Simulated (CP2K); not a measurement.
# C3H5N (SMILES CCC#N) at r2SCAN/TZV2P-MOLOPT-SCAN-GTH (core potential)

What is the energy change on altering one bond length of C3H5N at r2SCAN/TZV2P-MOLOPT-SCAN-GTH (core potential)? 

Program for the calculation: CP2K 2026.2.

**What was measured.**

NIST CCCBDB quotes, for the gas: dipole moment 4.02 D.

How close the calculation comes is told below.

**1. Starting point**

C3H5N has 9 atoms, charge 0, and is taken as a singlet. As SMILES, `CCC#N`. The shape is that of a PBE0-D4/def2-TZVP optimisation.

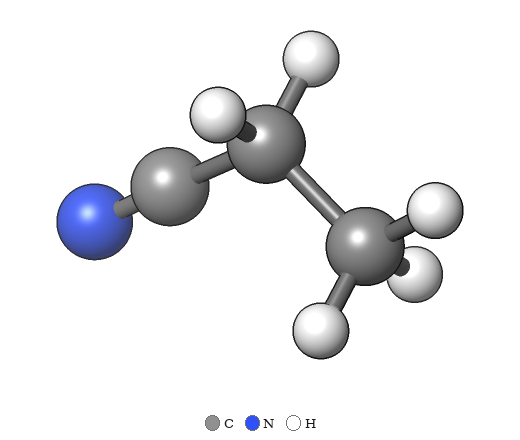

Viewed from a chosen angle; carbon grey, nitrogen blue, hydrogen white.

**2. A single-point energy at r2SCAN/TZV2P-MOLOPT-SCAN-GTH (core potential)**

gas.inp

```
&GLOBAL
    PROJECT_NAME gas
    RUN_TYPE ENERGY
    PRINT_LEVEL MEDIUM
&END GLOBAL

&FORCE_EVAL
    METHOD QS
    &DFT
        BASIS_SET_FILE_NAME BASIS_MOLOPT_UZH
        POTENTIAL_FILE_NAME POTENTIAL_UZH
        CHARGE 0
        MULTIPLICITY 1
        # Quickstep
        &QS
            METHOD GPW
            EPS_DEFAULT 1.0E-10
        &END QS
        # real-space grids
        &MGRID
            CUTOFF 550
            REL_CUTOFF 50
            NGRIDS 4
        &END MGRID
        &POISSON
            PERIODIC NONE
            POISSON_SOLVER MULTIPOLE
        &END POISSON
        &SCF
            SCF_GUESS ATOMIC
            EPS_SCF 1.0E-06
            MAX_SCF 80
            ADDED_MOS 3
            &DIAGONALIZATION
                ALGORITHM STANDARD
            &END DIAGONALIZATION
            &MIXING
                METHOD PULAY_MIXING
                ALPHA 0.4
                NBUFFER 4
            &END MIXING
        &END SCF
        # functional
        &XC
            &XC_FUNCTIONAL
                &MGGA_X_R2SCAN
                &END MGGA_X_R2SCAN
                &MGGA_C_R2SCAN
                &END MGGA_C_R2SCAN
            &END XC_FUNCTIONAL
        &END XC
        # extra output
        &PRINT
            &MOMENTS
                PERIODIC F
                REFERENCE COM
                MAX_MOMENT 1
            &END MOMENTS
            &MO ON
                ENERGIES T
                OCCUPATION_NUMBERS T
                NDIGITS 6
                &EACH
                    QS_SCF 0
                &END EACH
                ADD_LAST NUMERIC
            &END MO
            &HIRSHFELD OFF
            &END HIRSHFELD
        &END PRINT
    &END DFT
    &SUBSYS
        &CELL
            ABC [angstrom] 10.1 10.3 9.9
            PERIODIC NONE
        &END CELL
        &COORD
            C     -0.406530     0.827960    -0.438170
            C     -0.117130    -0.318420     0.526230
            C      0.980750    -1.159530     0.075140
            N      1.850440    -1.812720    -0.296990
            H     -0.677880     0.448780    -1.424000
            H     -1.233850     1.430130    -0.060230
            H      0.466080     1.472300    -0.550620
            H     -0.999220    -0.953050     0.650040
            H      0.137320     0.064530     1.518590
        &END COORD
        &TOPOLOGY
            &CENTER_COORDINATES
            &END CENTER_COORDINATES
        &END TOPOLOGY
        &KIND C
            BASIS_SET TZV2P-MOLOPT-SCAN-GTH-q4
            POTENTIAL GTH-SCAN-q4
        &END KIND
        &KIND N
            BASIS_SET TZV2P-MOLOPT-SCAN-GTH-q5
            POTENTIAL GTH-SCAN-q5
        &END KIND
        &KIND H
            BASIS_SET TZV2P-MOLOPT-SCAN-GTH-q1
            POTENTIAL GTH-SCAN-q1
        &END KIND
    &END SUBSYS
&END FORCE_EVAL
```

Started as:

```sh
OMP_NUM_THREADS=1 cp2k.psmp -i gas.inp -o gas.out
```

What it wrote:

```text
CP2K| version string:                                       CP2K version 2026.2
[...]
 GLOBAL| Method name                                                        CP2K
[...]
 GLOBAL| Run type                                                         ENERGY
[...]
 DFT| Spin restricted Kohn-Sham (RKS) calculation                            RKS
 DFT| Multiplicity                                                             1
[...]
 DFT| Charge                                                                   0
[...]
 FUNCTIONAL| MGGA_X_R2SCAN:
[...]
 FUNCTIONAL| MGGA_C_R2SCAN:
[...]
 QS| Method:                                                                 GPW
[...]
 QS| Density cutoff [a.u.]:                                                275.0
[...]
 QS| Relative density cutoff [a.u.]:                                        25.0
[...]
                             - Atoms:                                          9
[...]
                             - Spherical basis functions:                    186
[...]
 Number of electrons:                                                         22
[...]
     1 NoMix/Diag. 0.40E+00    2.9     0.94806796       -29.3432223935 -2.93E+01
[...]
    27 Pulay/Diag. 0.40E+00    3.7     0.00000061       -29.9365002976  1.03E-07
  *** SCF run converged in    27 steps ***
[...]
  Overlap energy of the core charge distribution:               0.00000844233813
  Self energy of the core charge distribution:                -72.21380954659320
  Core Hamiltonian energy:                                     22.11802751898668
  Hartree energy:                                              29.61642880625310
  Exchange-correlation energy:                                 -9.45715551858232
  Total energy:                                               -29.93650029759760
[...]
                     Mulliken Population Analysis
 #  Atom  Element  Kind  Atomic population                           Net charge
       1     C        1          3.985920                              0.014080
       2     C        1          3.812893                              0.187107
       3     C        1          4.122583                             -0.122583
       4     N        2          5.114895                             -0.114895
       5     H        3          0.979455                              0.020545
       6     H        3          0.986023                              0.013977
       7     H        3          0.979645                              0.020355
       8     H        3          1.009429                             -0.009429
       9     H        3          1.009156                             -0.009156
 # Total charge                             22.000000                 -0.000000
[...]
  Dipole moment [Debye]
    X= -0.3151069E+01 Y=  0.2561564E+01 Z=  0.1119092E+01  Total=      4.2122693
 ENERGY| Total FORCE_EVAL ( QS ) energy [hartree]            -29.936500297597600
[...]
```

It took 98 s on 1 thread of Arm Neoverse V1, shared host; peak memory 1.8 GiB.

**3. The distorted shape at the same level**

molecule.xyz

```xyz
9

C     -0.449931     0.999881    -0.582800
C     -0.117130    -0.318420     0.526230
C      0.980750    -1.159530     0.075140
N      1.850440    -1.812720    -0.296990
H     -0.721281     0.620701    -1.568630
H     -1.277251     1.602051    -0.204860
H      0.422679     1.644221    -0.695250
H     -0.999220    -0.953050     0.650040
H      0.137320     0.064530     1.518590
```

mol.inp

```
&GLOBAL
  PROJECT mol
  RUN_TYPE ENERGY
  PRINT_LEVEL MEDIUM
&END

&FORCE_EVAL
  METHOD QS
  &DFT
    BASIS_SET_FILE_NAME BASIS_MOLOPT_UZH
    POTENTIAL_FILE_NAME POTENTIAL_UZH
    &QS
      METHOD GPW
      EPS_DEFAULT 1.0E-10
    &END
    # real-space grids
    &MGRID
      CUTOFF 550
      REL_CUTOFF 50
      NGRIDS 4
    &END
    # isolated system
    &POISSON
      PERIODIC NONE
      POISSON_SOLVER MULTIPOLE
    &END
    # SCF settings
    &SCF
      SCF_GUESS ATOMIC
      EPS_SCF 1.0E-06
      MAX_SCF 80
      ADDED_MOS 5
      &DIAGONALIZATION
        ALGORITHM STANDARD
      &END
      &MIXING
        METHOD DIRECT_P_MIXING
        ALPHA 0.4
      &END
    &END
    &XC
      &XC_FUNCTIONAL
        &MGGA_X_R2SCAN
        &END
        &MGGA_C_R2SCAN
        &END
      &END
    &END
    # extra output
    &PRINT
      &MOMENTS
        PERIODIC F
        REFERENCE COM
        MAX_MOMENT 1
      &END
      &MO ON
        ENERGIES T
        OCCUPATION_NUMBERS T
        NDIGITS 6
        &EACH
          QS_SCF 0
        &END
        ADD_LAST NUMERIC
      &END
      &HIRSHFELD OFF
      &END
    &END
  &END
  &SUBSYS
    # box in angstrom
    &CELL
      ABC 10.1 10.5 10.1
      PERIODIC NONE
    &END
    &TOPOLOGY
      COORD_FILE_NAME molecule.xyz
      COORD_FILE_FORMAT XYZ
      &CENTER_COORDINATES
      &END
    &END
    &KIND C
      BASIS_SET TZV2P-MOLOPT-SCAN-GTH-q4
      POTENTIAL GTH-SCAN-q4
    &END
    &KIND N
      BASIS_SET TZV2P-MOLOPT-SCAN-GTH-q5
      POTENTIAL GTH-SCAN-q5
    &END
    &KIND H
      BASIS_SET TZV2P-MOLOPT-SCAN-GTH-q1
      POTENTIAL GTH-SCAN-q1
    &END
  &END
&END
```

Started as:

```sh
OMP_NUM_THREADS=1 cp2k.psmp mol.inp > mol.out
```

What it wrote:

```text
CP2K| version string:                                       CP2K version 2026.2
[...]
 GLOBAL| Method name                                                        CP2K
[...]
 GLOBAL| Run type                                                         ENERGY
[...]
 DFT| Spin restricted Kohn-Sham (RKS) calculation                            RKS
 DFT| Multiplicity                                                             1
[...]
 DFT| Charge                                                                   0
[...]
 FUNCTIONAL| MGGA_X_R2SCAN:
[...]
 FUNCTIONAL| MGGA_C_R2SCAN:
[...]
 QS| Method:                                                                 GPW
[...]
 QS| Density cutoff [a.u.]:                                                275.0
[...]
 QS| Relative density cutoff [a.u.]:                                        25.0
[...]
                             - Atoms:                                          9
[...]
                             - Spherical basis functions:                    186
[...]
 Number of electrons:                                                         22
[...]
     1 P_Mix/Diag. 0.40E+00    2.9     0.94320114       -29.2446723486 -2.92E+01
[...]
    14 DIIS/Diag.  0.18E-05    3.6     0.00000078       -29.9189462947 -4.82E-11
  *** SCF run converged in    14 steps ***
[...]
  Overlap energy of the core charge distribution:               0.00000843590662
  Self energy of the core charge distribution:                -72.21380954659320
  Core Hamiltonian energy:                                     21.87303635473766
  Hartree energy:                                              29.80155733917029
  Exchange-correlation energy:                                 -9.37973887788370
  Total energy:                                               -29.91894629466233
[...]
                     Mulliken Population Analysis
 #  Atom  Element  Kind  Atomic population                           Net charge
       1     C        1          3.981660                              0.018340
       2     C        1          3.852367                              0.147633
       3     C        1          4.105378                             -0.105378
       4     N        2          5.117547                             -0.117547
       5     H        3          0.975990                              0.024010
       6     H        3          0.981232                              0.018768
       7     H        3          0.976126                              0.023874
       8     H        3          1.005010                             -0.005010
       9     H        3          1.004689                             -0.004689
 # Total charge                             22.000000                 -0.000000
[...]
  Dipole moment [Debye]
    X= -0.3178286E+01 Y=  0.2679877E+01 Z=  0.1015995E+01  Total=      4.2796596
 ENERGY| Total FORCE_EVAL ( QS ) energy [hartree]            -29.918946294662327
[...]
```

Run time: 52 s. Hardware: 1 thread of Arm Neoverse V1, shared host; peak memory 1.3 GiB.

**4. What came out**

At r2SCAN/TZV2P-MOLOPT-SCAN-GTH (core potential):

```
                                                         quantity         value
                                        first shape: total energy  -29.93650 Eh
                                       first shape: dipole moment        4.21 D
                                         first shape: HOMO energy      -8.22 eV
                                         first shape: LUMO energy       0.07 eV
                                       first shape: HOMO–LUMO gap       8.29 eV
                                    distorted shape: total energy  -29.91895 Eh
                                   distorted shape: dipole moment        4.28 D
                                     distorted shape: HOMO energy      -8.10 eV
                                     distorted shape: LUMO energy      -0.37 eV
                                   distorted shape: HOMO–LUMO gap       7.73 eV
energy change with the C1–C2 bond stretched from 1.526 to 1.755 Å      0.478 eV
```

In words: With the C1–C2 bond stretched from 1.526 to 1.755 Å the energy rises by 0.48 eV (11.0 kcal/mol). The first shape isn't relaxed at this level, so the change isn't measured from a minimum. Experiment gives 4.02 D for the dipole moment (NIST CCCBDB), so the computed value is 0.19 D (5 %) too high.
